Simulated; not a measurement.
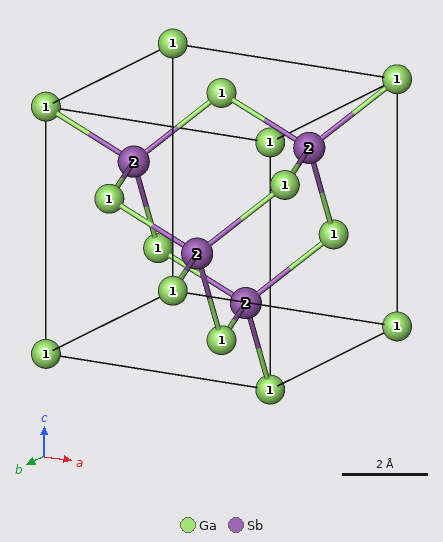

The input geometry (ball-and-stick view of the cell 4 times as large as that of the calculation, set on its symmetry axes, seen at an oblique angle; atoms are numbered from 1 in the order of the input). An atom can appear more than once, as a periodic image.

**Run report: GaSb, single-point calculation**

- system: GaSb (F-43m, 2 atoms in the cell)
- method: DFT, r2SCAN, plane waves, PAW, no spin polarisation

The structure derives from an entry of the Crystallography Open Database. Figures and captions count atoms from 1; the log counts them from 0 in places.

**Input file**
```yaml
crystal:
  lattice:
    - [0.0, 3.06568598, 3.06568598]
    - [3.06568598, 0.0, 3.06568598]
    - [3.06568598, 3.06568598, 0.0]
  atoms:
    - { symbol: Ga, position: [0.0, 0.0, 0.0] }
    - { symbol: Sb, position: [0.75, 0.75, 0.75] }
basis:
  ecutwfc: 500
  ecutrho_ratio: 9
kpoints:
  mp_grid: { grid: [5, 5, 5], shift: [0.5, 0.5, 0.5] }
hamiltonian:
  xc: r2scan
scf:
  occupations: { method: gaussian, width: 0.05 }
output:
  forces: true
  stress: true
  write_density: true
  write_potential: true
  elf: true
  volumetric_format: npy
```

Run on 4 threads of Arm Neoverse V2, 24 GiB of memory available, shared host.

Launch command:
```bash
dft run input.yaml --threads 4 --pin off --max-ram 7168MiB --backend cpu --events-out ev --progress --plain --runs-dir out
```

**What the program printed**
```
Warning: crystal.symmetry: narrowed to the stabiliser of the k-point mesh — unitary ops 24 → 6; excluded 18 operations that carry a point of the 5×5×5 mesh (shift [0.5, 0.5, 0.5]) off the mesh (the run samples exactly the mesh kpoints.mp_grid names, as under crystal.symmetry.detect: false, and its converged state has the mesh's symmetry, not the crystal's; ε∞, the Born charges and the force constants of a linear response (`dielectric:` by the response, `phonons.method: dfpt`) are averaged over those of the crystal's operations that the state keeps within a tolerance, where `mesh_tensors`, `unaveraged_element` or `gamma_mean_max_change_ev_ang2` stands beside them; a row that `dielectric.field_direction` solves alone is averaged likewise, with nothing beside; a Γ-centred mesh of equal divisions is mapped onto itself by every operation and keeps the whole group, as does a half-shifted one under kpoints.further_shifts: images)
Engine: dft, aarch64-unknown-linux-gnu
Pseudopotentials: kind: paw
Pseudopotential: Ga, paw, valence charge 13, recommended cutoff 500 eV (meta_gga), Ga.paw
Pseudopotential: Sb, paw, valence charge 15, recommended cutoff 500 eV (meta_gga), Sb.paw
Functional definition: r2SCAN
  parameter k0 = 0.174
  parameter k1 = 0.065
  parameter a1 = 4.9479
  exchange = r2scan_x(k0 = k0, k1 = k1, a1 = a1)
  correlation = r2scan_c
Crystal: 2 atoms, lattice volume = 57.625 Å³
Basis set: ecut = 500 eV, 1459 PW (Γ), exchange–correlation on 192×192×192 points (64 copies of the dense FFT grid, shifted against one another)
Bands: 18, of which v1, the nominal top of the filled ones, is band 14 counted from 1 (13 counted from 0)
Symmetry: 6 space group operations
k-points: 19 of 125 (time reversal used)
Non-local potential: Ga, projectors of the file, l = 0: 2, l = 1: 2, l = 2: 3, l = 3: 1
Non-local potential: Sb, projectors of the file, l = 0: 2, l = 1: 2, l = 2: 2, l = 3: 2
PAW form: soft (Blöchl's): semilocal exchange-correlation on the pseudo side does not see the compensation charge
PAW frozen core: Ga, regenerated for the run's functional (the file was generated under x = pbe(κ = 0.804, μ = 0.2195149727645171), c = pbe(β = 0.06672455060314922))
PAW frozen core: Sb, regenerated for the run's functional (the file was generated under x = pbe(κ = 0.804, μ = 0.2195149727645171), c = pbe(β = 0.06672455060314922))
PAW one-centre angular grid: Ga, 590 points (default); XC on 160 Gauss nodes
PAW one-centre angular grid: Sb, 590 points (default); XC on 160 Gauss nodes
Initial density: superposition of atomic densities (neutral atoms: chi_scale 0, normalization atom), corrected by the library's trained network
Initial wavefunctions: pseudopotential atomic-orbital guess
Functional: x = r2scan, c = r2scan; τ floored in thin density (d = 2e-4 eV/Å³)
SCF iter   1: F=—  HF=-10289.857944 eV  |F-HF|=—  |Δ(HF+E_count)|=         —  Δρ=7.65e-3  dr2=1.51e-2  dr2_τ=3.14e-3  ethr=1.77e-3  ⟨swp⟩=5.9  Hψ=1783  notcnv=0
preconditioner: auto → none  [insulator: Δε(μ)=0.808 eV  Ē_g=15.358 eV  σ=0.050 eV  W_gap=1.00  n_scr=14 (ndim 8)  ℏωp=20.8 eV  f_vac=0.094  D(μ)=0.00/eV (n_scr^D=0)  ε∞_Penn≈2.8]
SCF iter   2: F=—  HF=-10289.865665 eV  |F-HF|=—  |Δ(HF+E_count)|=   7.72e-3  Δρ=2.02e-3  dr2=2.03e-3  dr2_τ=3.89e-5  ethr=5.39e-5  ⟨swp⟩=2.0  Hψ=741  notcnv=0
SCF iter   3: F=—  HF=-10289.865027 eV  |F-HF|=—  |Δ(HF+E_count)|=   6.38e-4  Δρ=1.61e-3  dr2=5.19e-4  dr2_τ=7.10e-6  ethr=7.23e-6  ⟨swp⟩=2.0  Hψ=520  notcnv=0
SCF iter   4: F=—  HF=-10289.865248 eV  |F-HF|=—  |Δ(HF+E_count)|=   2.21e-4  Δρ=2.86e-4  dr2=1.72e-5  dr2_τ=6.37e-7  ethr=1.85e-6  ⟨swp⟩=2.6  Hψ=438  notcnv=0
SCF iter   5: F=—  HF=-10289.865249 eV  |F-HF|=—  |Δ(HF+E_count)|=   7.75e-7  Δρ=2.86e-5  dr2=5.54e-7  dr2_τ=8.54e-9  ethr=6.13e-8  ⟨swp⟩=2.7  Hψ=604  notcnv=0
SCF iter   6: F=-10289.865249 eV  HF=-10289.865249 eV  |F-HF|=5.34e-9  |Δ(HF+E_count)|=   8.88e-8  Δρ=7.06e-6  dr2=1.65e-8  dr2_τ=6.43e-10  ethr=3.57e-10  ⟨swp⟩=10.9  Hψ=2640  notcnv=0
SCF 1 converged in 6 iterations: F = -10289.865249 eV  dr2 = 1.65e-8
  greatest PAW one-centre occupation: 0.993 electrons in one spin orbital (limit 2), on the Ga atom at site 0 (counted from 0), in its partial waves of l = 2
SCF converged after 6 iterations
Free energy (F): -10289.865249 eV
Harris-Foulkes:  -10289.865249 eV  (|F-HF|=5.34e-9)
Internal energy: -10289.865249 eV  (E = F + TS)
E sigma→0 (E₀):  -10289.865249 eV
Fermi energy:    7.688818 eV
--- Per-component energies (eV) ---
  E_band       = -281.652527
  E_kinetic    = 321.379829
  E_local      = -3925.663105  (includes V_loc(G=0)·N_el)
  E_nonlocal   = 790.212155
  E_hartree    = 1808.557141
  E_xc         = -189.239581
  E_vxc        = -161.643158  (∫ρ·V_xc dr)
  E_paw        = -6606.484525  (= ΣΔE_a)
  E_vpaw       = -933.110848  (= ΣTr[D̂ρ^β])
  E_aug_tail   = -0.000000  (compensation charges beyond the density's cutoff)
  E_vtau       = 10.064513  (kinetic-family band-sum trace: ∫τ·v_τ [+ j·A + Jᵃ·Aᵃ] dr)
  E_ewald      = -2488.480129
  E_core_change = -0.147033  (= ΣΔE_core)
  E_smearing   = -0.000000  (= −TS)
  E_closure    = 0.000000  (closes the sum)
  Σ components = -10289.865249   (vs F -10289.865249, Δ=0.00e0)
--- Forces (eV/Å), atoms counted from 1 ---
  atom   1  Ga     0.00487354     0.00487354     0.00487354
  atom   2  Sb    -0.00487289    -0.00487289    -0.00487289
  max |Σ_I F_I| component: 6.49e-7 eV/Å
--- Stress (GPa, compression-positive) ---
        0.031184      -0.227861      -0.227861
       -0.227861       0.031184      -0.227861
       -0.227861      -0.227861       0.031184
  P = ⅓ Tr σ = 0.0312 GPa (0.312 kbar)
--- Band table (eV; the first three rows and the last of 19) ---
  k-point 0: bands = ["-22.0597", "-22.0490", "-22.0490", "-22.0264", "-22.0264", "-8.0360", "-8.0263", "-8.0263", "-7.9741", "-7.9741", "-4.3369", "5.9173", "7.2564", "7.2564", "8.6881", "10.6744", "10.6744", "10.8797"]
  k-point 1: bands = ["-22.0587", "-22.0483", "-22.0477", "-22.0261", "-22.0259", "-8.0465", "-8.0219", "-8.0217", "-7.9751", "-7.9743", "-3.7871", "3.5171", "5.8250", "6.9189", "9.2156", "11.1413", "11.4132", "12.7409"]
  k-point 2: bands = ["-22.0572", "-22.0475", "-22.0474", "-22.0260", "-22.0243", "-8.0592", "-8.0181", "-8.0161", "-7.9751", "-7.9735", "-2.7868", "1.1505", "5.3918", "6.2091", "8.9050", "11.4283", "11.7030", "14.7412"]
  k-point 18: bands = ["-22.0590", "-22.0451", "-22.0451", "-22.0266", "-22.0266", "-8.0630", "-8.0145", "-8.0145", "-7.9752", "-7.9752", "-2.7395", "0.8979", "6.2323", "6.2323", "8.1172", "11.4666", "11.4666", "14.3791"]
```

**File rho_z.tsv**
```
# z_ang	rho[e/angstrom^3]
# format = dft-planar-average/11
# lattice	0.000000000	3.065685980	3.065685980
# lattice	3.065685980	0.000000000	3.065685980
# lattice	3.065685980	3.065685980	0.000000000
# sites	2
# site	31	0.000000000	0.000000000	0.000000000
# site	51	4.598528970	4.598528970	4.598528970
0.000000	1.207360e0
0.090324	1.133876e0
0.180647	9.745084e-1
0.270971	7.735006e-1
0.361295	5.778774e-1
0.451618	4.180404e-1
0.541942	3.028420e-1
0.632265	2.262584e-1
0.722589	1.769657e-1
0.812913	1.447797e-1
0.903236	1.228709e-1
0.993560	1.073930e-1
1.083884	9.634546e-2
1.174207	8.863731e-2
1.264531	8.358096e-2
1.354855	8.068607e-2
1.445178	7.961004e-2
1.535502	8.016428e-2
1.625826	8.227904e-2
1.716149	8.596588e-2
1.806473	9.131707e-2
1.896796	9.849714e-2
1.987120	1.077475e-1
2.077444	1.194609e-1
2.167767	1.343552e-1
2.258091	1.537350e-1
2.348415	1.797791e-1
2.438738	2.156963e-1
2.529062	2.655021e-1
2.619386	3.331830e-1
2.709709	4.211753e-1
2.800033	5.284445e-1
2.890356	6.488725e-1
2.980680	7.708729e-1
3.071004	8.789787e-1
3.161327	9.573340e-1
3.251651	9.940741e-1
3.341975	9.850653e-1
3.432298	9.355803e-1
3.522622	8.594153e-1
3.612946	7.761782e-1
3.703269	7.080358e-1
3.793593	6.766044e-1
3.883916	6.991789e-1
3.974240	7.827081e-1
4.064564	9.158888e-1
4.154887	1.064437e0
4.245211	1.177440e0
```

**File v_z.tsv**
```
# z_ang	v_es[eV]	v_tot[eV]
# format = dft-planar-average/11
# xc	r2scan
# density_cutoff_ev	4500
# datasets	Ga=:simpson_from_first_knot:soft:shift=0	Sb=:simpson_from_first_knot:soft:shift=0
# lattice	0.000000000	3.065685980	3.065685980
# lattice	3.065685980	0.000000000	3.065685980
# lattice	3.065685980	3.065685980	0.000000000
# sites	2
# site	31	0.000000000	0.000000000	0.000000000
# site	51	4.598528970	4.598528970	4.598528970
0.000000	2.378276e0	-8.647850e0
0.090324	2.966560e0	-7.763291e0
0.180647	3.543071e0	-6.865607e0
0.270971	4.090016e0	-5.975884e0
0.361295	4.606831e0	-5.107498e0
0.451618	5.108417e0	-4.234510e0
0.541942	5.615308e0	-3.315425e0
0.632265	6.142325e0	-2.366764e0
0.722589	6.695404e0	-1.416845e0
0.812913	7.272069e0	-4.566881e-1
0.903236	7.857900e0	4.987215e-1
0.993560	8.424523e0	1.355651e0
1.083884	8.933881e0	2.068882e0
1.174207	9.350853e0	2.641038e0
1.264531	9.658781e0	3.006258e0
1.354855	9.865533e0	3.205687e0
1.445178	9.987735e0	3.347323e0
1.535502	1.003135e1	3.393616e0
1.625826	9.995871e0	3.319585e0
1.716149	9.878338e0	3.146815e0
1.806473	9.669194e0	2.839453e0
1.896796	9.353937e0	2.380944e0
1.987120	8.924031e0	1.775091e0
2.077444	8.386688e0	1.014296e0
2.167767	7.766080e0	1.304099e-1
2.258091	7.097132e0	-8.197862e-1
2.348415	6.416476e0	-1.817260e0
2.438738	5.755045e0	-2.841590e0
2.529062	5.134179e0	-3.849751e0
2.619386	4.565250e0	-4.839241e0
2.709709	4.051231e0	-5.796521e0
2.800033	3.589131e0	-6.675988e0
2.890356	3.171831e0	-7.468292e0
2.980680	2.789708e0	-8.182874e0
3.071004	2.426659e0	-8.840686e0
3.161327	2.056691e0	-9.472013e0
3.251651	1.664107e0	-1.009033e1
3.341975	1.259863e0	-1.067984e1
3.432298	8.759995e-1	-1.119616e1
3.522622	5.502467e-1	-1.160110e1
3.612946	3.133568e-1	-1.185353e1
3.703269	1.844972e-1	-1.194559e1
3.793593	1.728143e-1	-1.190112e1
3.883916	2.811009e-1	-1.169644e1
3.974240	5.080229e-1	-1.133656e1
4.064564	8.477822e-1	-1.084871e1
4.154887	1.287988e0	-1.022105e1
4.245211	1.807783e0	-9.476679e0
```

**Summary**

- outcome: converged
- space group (tolerance 0.01 Å): F-43m (216)
- electrons treated: 28
- free energy: −10289.8652 eV
- Fermi energy: 7.689 eV
- gap on the k-point mesh: 0.86 eV
- pressure: 0.03 GPa
- largest force (length of the vector): 0.008 eV/Å
- wall time: 3 s (CPU time 11 s)
- peak memory: 0.84 GiB

**Notes**

Settings chosen away from the usual ones: basis.ecutrho_ratio = 9, kpoints.mp_grid.shift = [0.5, 0.5, 0.5], kpoints.mp_grid.grid = [5, 5, 5]. These settings are looser than, or depart from, a standard set-up, so the numbers are not reference values for this system. The program warns: the k-point mesh lowers the symmetry that the run can use. So coarse a mesh can miss the band edges, so the true gap of this method can be much smaller, or zero.
